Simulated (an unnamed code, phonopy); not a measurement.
# CaO (Lime): free energy at 0 K against volume, fitted and tested on a withheld row

System: CaO (Lime), 1 Ca and 1 O in the cell, space group Fm-3m. From the study “How CaO (Lime, Fm-3m) expands on warming”.

Method: DFT LDA, scalar-relativistic, plane waves, PAW (unnamed code).

Computed values, one withheld:

```csv
volume (Å³/atom),free energy at 0 K (meV/atom)
13.046,2.92
13.243,2.84
13.507,?
13.743,12.23
13.984,21.06
```

Choose a law, fit it, and give the withheld free energy at 0 K (volume = 13.507 Å³/atom).

**Law.** Energy against volume follows the Birch–Murnaghan form, which is a polynomial in the Eulerian strain: second order (which fixes B′ at 4), a parabola in t = (V/13.507)^(−2/3) − 1. In symbols, E = c0 + c1 t + c2 t², with free energy at 0 K in meV/atom.

**Fit.** Least squares on 4 rows gives c0 = 6.1936, c1 = -398.196 and c2 = 11020.9.

```csv
volume (Å³/atom),t,computed,fit,computed − fit
13.046,0.023421,2.92,2.913,0.007
13.243,0.013246,2.84,2.853,-0.013
13.743,-0.011481,12.23,12.218,0.012
13.984,-0.022872,21.06,21.066,-0.006
```

The slope vanishes at t = 0.01807, so the minimum lies at V = 13.507 × (1 + t)^(−3/2) = 13.15 Å³/atom. There B = V d²E/dV² = (4/9)(1 + t)² (d²E/dt²) / V = 124 GPa.

**Prediction.** At volume = 13.507 Å³/atom, t = 0, so the law predicts 6.194 meV/atom. The computed value is 6.18 meV/atom, 0.014 below the prediction. The row lies between fitted rows, so this is an interpolation.

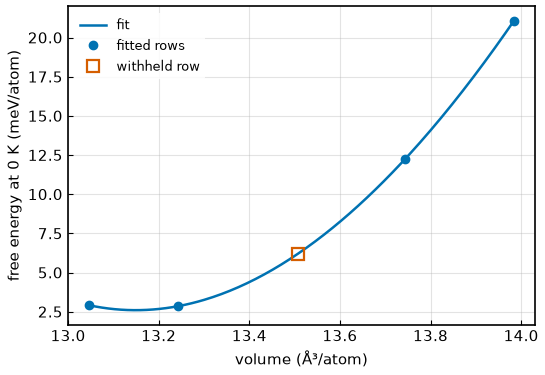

The rows, the fitted law and the withheld row.

Measured cost of this study's runs, whether or not they are used above (unnamed code, LDA, CaO, 2 atoms), all on 8 threads of AMD EPYC 7R43 (Zen 3), shared host:

| run | k-mesh | cutoff | q-mesh | runs | wall time |
| --- | --- | --- | --- | --- | --- |
| SCF | 6×6×6 | 420 eV | – | 1 | 0.23 s |
| cell relaxation | 8×8×8 | 420 eV | – | 2 | 0.42 to 1.2 s each |
| cell relaxation | 8×8×8 | 550 eV | – | 1 | 0.48 s |
| DFPT phonons and thermal expansion | 8×8×8 | 550 eV | 4×4×4 | 1 | 2 min |

[Logs are printed without paths, hosts, clocks, repeated set-up lines and the standing remarks that a program may print on its own settings, such as how far it seeks lower states.]

[Hosts, paths, dates, database ids (printed as entryN), source tags and the programs' standing remarks are cut or masked in the printed files.]

[A step with changed settings may run another functional than the one named; its input shows which.]
